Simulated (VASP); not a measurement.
# Al on the Si site in a supercell of Si

Wanted: what Al on the Si site costs in Si and how the lattice relaxes round it.

Program: VASP 6.6.1. Level of theory: PBEsol; plane waves and PAW (Si), in the first sound run; inputs show where later runs differ. Results are calculated unless marked as measured.

The experiments to compare with:

For Si, diamond cubic (bulk crystal), “Periodic corner holes on the Si(111)-7×7 surface can trap silver atoms” (2022, pmc:9142567) quotes earlier work: lattice constant a (cubic lattice parameter, quoted experimental value) 5.431 Å [literature experimental value quoted without source or temperature in the computational …].

“Enhanced near-infrared absorber: two-step fabricated structured black silicon and its device application” (2018, pmc:6179974) reports for Si, diamond cubic, by absorptance spectroscopy with Tauc analysis (unstructured n-type silicon wafer, reference for black silicon, 300 K): band gap (indirect optical gap from Tauc plot of Kubelka-Munk function) 1.12 eV [Extrapolated Tauc tangent of Kubelka-Munk function at room temperature; phonon-assisted …].

### Step 1. The host crystal

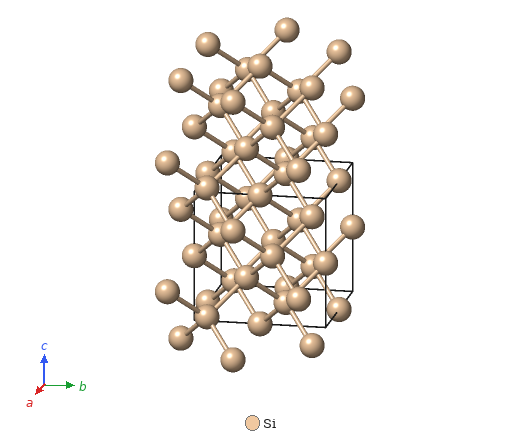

Start, viewed slightly off an axis; silicon light orange. 2×1×2 cells are drawn. This picture shows the conventional cell, with its axes. Some periodic images of atoms are drawn too.

### Step 2. The host at zero pressure

The later steps need the crystal at this functional's own lattice; a raised cutoff keeps the stress reliable while the cell changes.

Input file INCAR:

```
SYSTEM = Si
PREC = Accurate
ENCUT = 350
EDIFF = 1E-06
NELM = 120
ISMEAR = 0
SIGMA = 0.05
LREAL = .FALSE.
ALGO = Normal
GGA = PS
NBANDS = 10
LORBIT = 11
LWAVE = .FALSE.
LCHARG = .FALSE.
KPAR = 8
IBRION = 2
NSW = 40
ISIF = 3
EDIFFG = -0.02
POTIM = 0.4
```

Input file POSCAR:

```
Si
1.0
    0.0000000000      2.7150000000      2.7150000000
    2.7150000000      0.0000000000      2.7150000000
    2.7150000000      2.7150000000      0.0000000000
Si
2
Direct
    0.0000000000      0.0000000000      0.0000000000
    0.2500000000      0.2500000000      0.2500000000
```

Input file KPOINTS:

```
Automatic mesh
0
Gamma
6 6 6
0 0 0
```

Potentials, in the order of the species: Si (PBE family, release 64).

The run is started by

```console
> mpirun -np 8 vasp_std
```

What it wrote:

```text
[banner, memory and clock lines left out]
running    8 mpi-ranks, on    1 nodes
 distrk:  each k-point on    1 cores,    8 groups
 distr:  one band on    1 cores,    1 groups

 POSCAR found type information on POSCAR Si
 POSCAR found :  1 types and       2 ions
|                                                                             |
|           W    W    AA    RRRRR   N    N  II  N    N   GGGG   !!!           |
|           W    W   A  A   R    R  NN   N  II  NN   N  G    G  !!!           |
|           W    W  A    A  R    R  N N  N  II  N N  N  G       !!!           |
|           W WW W  AAAAAA  RRRRR   N  N N  II  N  N N  G  GGG   !            |
|           WW  WW  A    A  R   R   N   NN  II  N   NN  G    G                |
|           W    W  A    A  R    R  N    N  II  N    N   GGGG   !!!           |
|                                                                             |
|     For optimal performance we recommend to set                             |
|       NCORE = 2 up to number-of-cores-per-socket                            |
|     NCORE specifies how many cores store one orbital (NPAR=cpu/NCORE).      |
|     This setting can greatly improve the performance of VASP for DFT.       |
|     The default, NCORE=1 might be grossly inefficient on modern             |
|     multi-core architectures or massively parallel machines. Do your        |
|     Unfortunately you need to use the default for GW and RPA                |
|     calculations (for HF NCORE is supported but not extensively tested      |
|     yet).                                                                   |
|                                                                             |

|                                                                             |
|               ----> ADVICE to this user running VASP <----                  |
|                                                                             |
|     You enforced a specific xc type in the INCAR file but a different       |
|     [... a line on the potential file left out ...]
|     I HOPE YOU KNOW WHAT YOU ARE DOING!                                     |
|                                                                             |

 LDA part: xc-table for (Slater+PW92), standard interpolation
 POSCAR, INCAR and KPOINTS ok, starting setup
 FFT: planning ... GRIDC
 FFT: planning ... GRID_SOFT
 FFT: planning ... GRID
 WAVECAR not read
 entering main loop
       N       E                     dE             d eps       ncg     rms          rms(c)
DAV:   1     0.203681342304E+01    0.20368E+01   -0.25667E+03   320   0.442E+02
DAV:   2    -0.112452083272E+02   -0.13282E+02   -0.12135E+02   442   0.695E+01
DAV:   3    -0.116908999952E+02   -0.44569E+00   -0.44466E+00   406   0.111E+01
DAV:   4    -0.116946684283E+02   -0.37684E-02   -0.37678E-02   414   0.120E+00
DAV:   5    -0.116946846753E+02   -0.16247E-04   -0.16247E-04   404   0.725E-02    0.501E+00
DAV:   6    -0.115371440036E+02    0.15754E+00   -0.89086E-02   358   0.128E+00    0.300E+00
DAV:   7    -0.114653148528E+02    0.71829E-01   -0.15765E-01   358   0.179E+00    0.188E-01
DAV:   8    -0.114658921679E+02   -0.57732E-03   -0.52742E-03   354   0.438E-01    0.799E-02
DAV:   9    -0.114659522589E+02   -0.60091E-04   -0.88309E-05   436   0.649E-02    0.543E-02
DAV:  10    -0.114659635573E+02   -0.11298E-04   -0.10489E-05   378   0.190E-02    0.761E-03
DAV:  11    -0.114659632576E+02    0.29962E-06   -0.45682E-07   280   0.366E-03
   1 F= -.11465963E+02 E0= -.11465963E+02  d E =-.114660E+02
 curvature:   0.00 expect dE= 0.000E+00 dE for cont linesearch  0.000E+00
 trial: gam= 0.00000 g(F)=  0.218E-48 g(S)=  0.402E-03 ort = 0.000E+00 (trialstep = 0.100E+01)
 search vector abs. value=  0.402E-03
 bond charge predicted
       N       E                     dE             d eps       ncg     rms          rms(c)
DAV:   1    -0.114662226734E+02   -0.25912E-03   -0.48389E-03   340   0.322E-01    0.668E-02
DAV:   2    -0.114661294785E+02    0.93195E-04   -0.96329E-05   344   0.533E-02    0.410E-02
DAV:   3    -0.114660815244E+02    0.47954E-04   -0.95900E-05   334   0.413E-02    0.119E-02
DAV:   4    -0.114660812736E+02    0.25079E-06   -0.14601E-06   316   0.836E-03
   2 F= -.11466081E+02 E0= -.11466081E+02  d E =-.118016E-03
 trial-energy change:   -0.000118  1 .order   -0.000125   -0.000402    0.000151
 step:   0.7105(harm=  0.7263)  dis= 0.00000  next Energy=   -11.466103 (dE=-0.140E-03)
 reached required accuracy - stopping structural energy minimisation
```

The job ended after 7 s (8 MPI ranks of AMD EPYC 7R43, shared host; peak memory 0.82 GiB; 42 s of CPU time).

The logs omit lines about the potential files and the build; timing stands in the text.

OUTCAR, selected parts (step 2):

```text
ion  position               nearest neighbor table
   1  0.000  0.000  0.000-   2 2.35   2 2.35   2 2.35   2 2.35
   2  0.250  0.250  0.250-   1 2.35   1 2.35   1 2.35   1 2.35

  LATTYP: Found a face centered cubic cell.
 ALAT       =     5.4300000000

 Subroutine GETGRP returns: Found 48 space group operations
 (whereof 24 operations were pure point group operations)

The static configuration has the point symmetry T_d .
 The point group associated with its full space group is O_h .

 Found     16 irreducible k-points:

   k-points           NKPTS =     16   k-points in BZ     NKDIM =     16   number of bands    NBANDS=     10

   dimension x,y,z NGX =    24 NGY =   24 NGZ =   24
   dimension x,y,z NGXF=    48 NGYF=   48 NGZF=   48

   ENCUT  =  350.0 eV  25.72 Ry    5.07 a.u.   5.86  5.86  5.86*2*pi/ulx,y,z

   NELECT =       8.0000    total number of electrons

 k-points in reciprocal lattice and weights: Automatic mesh
   0.00000000  0.00000000  0.00000000       0.005
   0.16666667  0.00000000  0.00000000       0.037
   0.33333333  0.00000000  0.00000000       0.037
   0.50000000  0.00000000  0.00000000       0.019
   0.16666667  0.16666667  0.00000000       0.028
   0.33333333  0.16666667  0.00000000       0.111
   0.50000000  0.16666667  0.00000000       0.111
  -0.33333333  0.16666667  0.00000000       0.111
  -0.16666667  0.16666667  0.00000000       0.056
[...]
-0.33333333  0.33333333  0.16666667       0.111
  -0.33333333  0.50000000  0.16666667       0.056

 average (electrostatic) potential at core
       1 -83.0731       2 -83.0731

 E-fermi :   5.9671

 k-point     1 :       0.0000    0.0000    0.0000
  band No.  band energies     occupation
      1      -6.2080      2.00000
      2       5.7549      2.00000
      3       5.7549      2.00000
      4       5.7549      2.00000
      5       8.2667      0.00000
      6       8.2667      0.00000
      7       8.2667      0.00000
      8       9.0276      0.00000
      9      13.4393      0.00000
    ...

 k-point     2 :       0.1667    0.0000    0.0000
  band No.  band energies     occupation
      1      -5.8467      2.00000
      2       3.3577      2.00000
      3       5.3010      2.00000
      4       5.3010      2.00000
      5       8.0285      0.00000
      6       8.9169      0.00000
      7       8.9169      0.00000
      8      11.1210      0.00000
      9      12.7789      0.00000
    ...

 k-point     3 :       0.3333    0.0000    0.0000
  band No.  band energies     occupation
      1      -4.8295      2.00000
      2       0.3994      2.00000
      3       4.7511      2.00000
      4       4.7511      2.00000
      5       7.4295      0.00000
      6       9.2005      0.00000
      7       9.2005      0.00000
      8      13.4441      0.00000
      9      13.6739      0.00000
    ...

  Total       -0.0313902     -0.0313902     -0.0313902     -0.0000000      0.0000000     -0.0000000
  in kB       -1.2504689     -1.2504689     -1.2504689     -0.0000000      0.0000000     -0.0000000
  external PRESSURE =      -1.2504689 kB  Pullay stress =       0.0000000 kB

  energy-cutoff  :      350.00
  volume of cell :       40.22
      direct lattice vectors                 reciprocal lattice vectors
    -0.000000000  2.719363274  2.719363274    -0.183866571  0.183866571  0.183866571
     2.719363274  0.000000000  2.719363274     0.183866571 -0.183866571  0.183866571
     2.719363274  2.719363274 -0.000000000     0.183866571  0.183866571 -0.183866571

 POSITION                                       TOTAL-FORCE (eV/Angst)
 -----------------------------------------------------------------------------------
      2.71936      5.43873      2.71936         0.000000     -0.000000      0.000000
      1.35968      1.35968      1.35968        -0.000000      0.000000     -0.000000
 -----------------------------------------------------------------------------------
    total drift:                               -0.000000     -0.000000      0.000000

  FREE ENERGIE OF THE ION-ELECTRON SYSTEM (eV)
  ---------------------------------------------------
  free  energy   TOTEN  =       -11.4660812736 eV

  energy  without entropy=      -11.4660812736  energy(sigma->0) =      -11.46608127

 reached required accuracy - stopping structural energy minimisation

 total charge
# of ion       s       p       d       tot
------------------------------------------
    1        0.750   0.940   0.000   1.690
    2        0.750   0.940   0.000   1.690
--------------------------------------------------
tot          1.499   1.881   0.000   3.380

[... 3 further parts left out ...]
```

CONTCAR:

```
Si
   1.00000000000000
    -0.0000000000000000    2.7193632736141788    2.7193632736141788
     2.7193632736141788    0.0000000000000000    2.7193632736141788
     2.7193632736141788    2.7193632736141788   -0.0000000000000000
  Si
     2
Direct
     1.0000000000000000    0.0000000000000000    1.0000000000000000
     0.2500000000000000    0.2500000000000000    0.2500000000000000
```

The gap is read on the k-mesh alone, so it is an upper bound where the band edges lie off the mesh. The PAW data sets were made with PBE, which is usual practice but a small mismatch for other functionals. The run keeps the 48 symmetry operations of its start, so it cannot find a distortion of lower symmetry.

Relaxation path:

```
step  energy less that of the first step (eV)  largest force (eV/Å)  pressure (GPa)  volume (Å³)
   1                                   0.0000                0.0000            0.33        40.03
   2                                  -0.0001                0.0000           -0.12        40.22
```

```csv
"conventional cell, symmetrised",before,after,change
a (Å),5.430,5.439,+0.2 %
b (Å),5.430,5.439,+0.2 %
c (Å),5.430,5.439,+0.2 %
volume (Å³/atom),20.01,20.11,+0.5 %
```

The relaxed structure:

```cif
data_structure
_symmetry_space_group_name_H-M 'P 1'
_symmetry_Int_Tables_number 1
_cell_length_a 3.8458
_cell_length_b 3.8458
_cell_length_c 3.8458
_cell_angle_alpha 60.000
_cell_angle_beta 60.000
_cell_angle_gamma 60.000
_cell_volume 40.22
loop_
_atom_site_label
_atom_site_type_symbol
_atom_site_fract_x
_atom_site_fract_y
_atom_site_fract_z
_atom_site_occupancy
Si1 Si 0.00000 0.00000 0.00000 1
Si2 Si 0.25000 0.25000 0.25000 1
```

Numbers from this step:

- electronic cycles: 15
- electrons: 8
- free energy (TOTEN): -11.47 eV
- Fermi energy: 5.967 eV
- metallic: no
- gap on the k-mesh: 0.5940 eV
- least direct gap on the k-mesh: 2.512 eV

The run ended after 2 ionic steps, 0.000 eV below its first step, once forces and stress met EDIFFG = -0.02.

[end of part 1 of 6]

[Lines on the potential files, build, host, timing and source positions are cut from VASP's logs without a mark.]

[Logs are printed without paths, hosts, clocks, repeated set-up lines and the standing remarks that a program may print on its own settings, such as how far it seeks lower states.]

[Hosts, paths, dates, database ids (printed as entryN), source tags and the programs' standing remarks are cut or masked in the printed files.]

[Runs that stopped without an error message from VASP are left out.]

[In band tables of VASP the shares of atoms and orbitals are scaled to a sum of 1 inside the atoms' spheres.]
